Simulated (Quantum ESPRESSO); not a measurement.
# Li₂S: infrared lines

Li₂S, cubic, space group Fm3̄m (No. 225), a = 5.706 Å. The modes were computed with PBE in Quantum ESPRESSO (a plane-wave cutoff of 1007 eV and 6 × 6 × 6 k-points), at the computed lattice constants. Each line is drawn with a width of 10 cm⁻¹, chosen for the plot; the lines are those of transverse modes, and the longitudinal ones of polar modes lie higher.

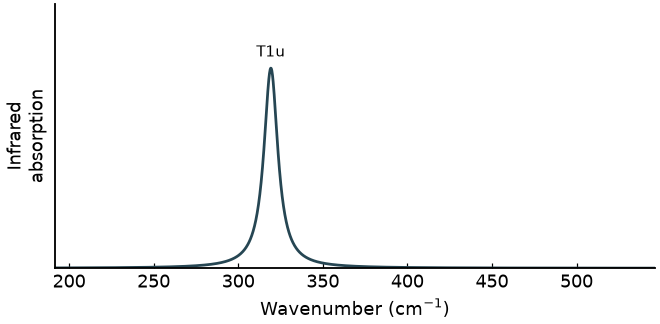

The primitive cell has three atoms, so there are 6 optical modes at the zone centre; they fall on two frequencies. Only the T1u mode at 319.3 cm⁻¹ shows in the infrared spectrum.

| frequency (cm⁻¹) | modes | symmetry | infrared (strongest = 100) |
| --- | --- | --- | --- |
| 319.3 | 3 | T1u | 100 |
| 372.6 | 3 | T2g | 0 |

Measured cost of this study's runs, whether or not they are used above (PBE, Li2S, 3 atoms, k-mesh 6×6×6, cutoff 74 Ry), on shared hosts:

| program | run | q-mesh | hardware | wall time |
| --- | --- | --- | --- | --- |
| Quantum ESPRESSO's pw.x | SCF | – | 2 MPI ranks of AMD EPYC 9R14 (Zen 4) | 3.7 s |
| Quantum ESPRESSO's ph.x | phonons by linear response | 2×2×2 | 2 MPI ranks of AMD EPYC 9R14 (Zen 4) | 3.8 min |
| Quantum ESPRESSO's dynmat.x | zone-centre modes, IR and Raman | – | 1 thread of AMD EPYC 9R14 (Zen 4) | 0.65 s |

Each time is that of one step. Some steps read the files of earlier runs, which need not all be listed here.

[This study's Quantum ESPRESSO runs used version 7.5.]
